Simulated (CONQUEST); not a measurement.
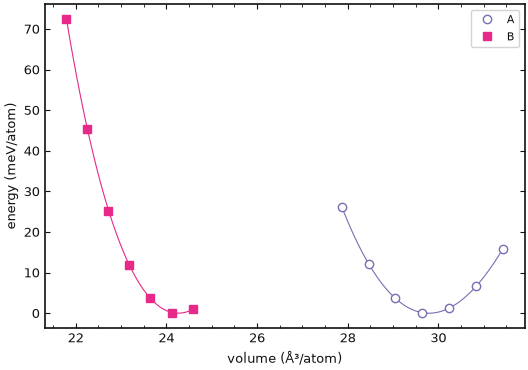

The figure compares two calculations of the energy against volume, each curve from its own zero. The first is for YSe, space group Fm-3m (No. 225).

The cell holds 4 atoms.

Calculation (CONQUEST 1.3): DFT in numerical atomic orbitals with pseudopotentials, no spin polarisation; energies at scaled volumes of the given cell, shape and fractions fixed, counted from the fit's minimum, third-order Birch-Murnaghan fit. Level: PBE.

k mesh 7×7×5; occupations Fermi–Dirac; smearing width 0.05 eV; potentials PseudoDojo NC PBE; program settings basis DZP, grid points 40,40,60.

In the second, Se is replaced by Sb on all its sites, which gives YSb in the same structure. The second calculation uses k mesh 6×6×5.

**Which of A and B is the second calculation, and what did the change do?**

A. The equilibrium volume rises from 24.26 to 29.79 Å³/atom (+23 %) and the bulk modulus falls from 70.7 to 61.5 GPa (−13 %).

V0 and the bulk modulus come from third-order Birch–Murnaghan fits.

Of two timed runs behind this (PBE equation of state), the shorter took 8.9 min of wall time and the longer 11 min, on one thread of Intel Xeon Platinum 8488C (Sapphire Rapids). The hosts were shared with other jobs.
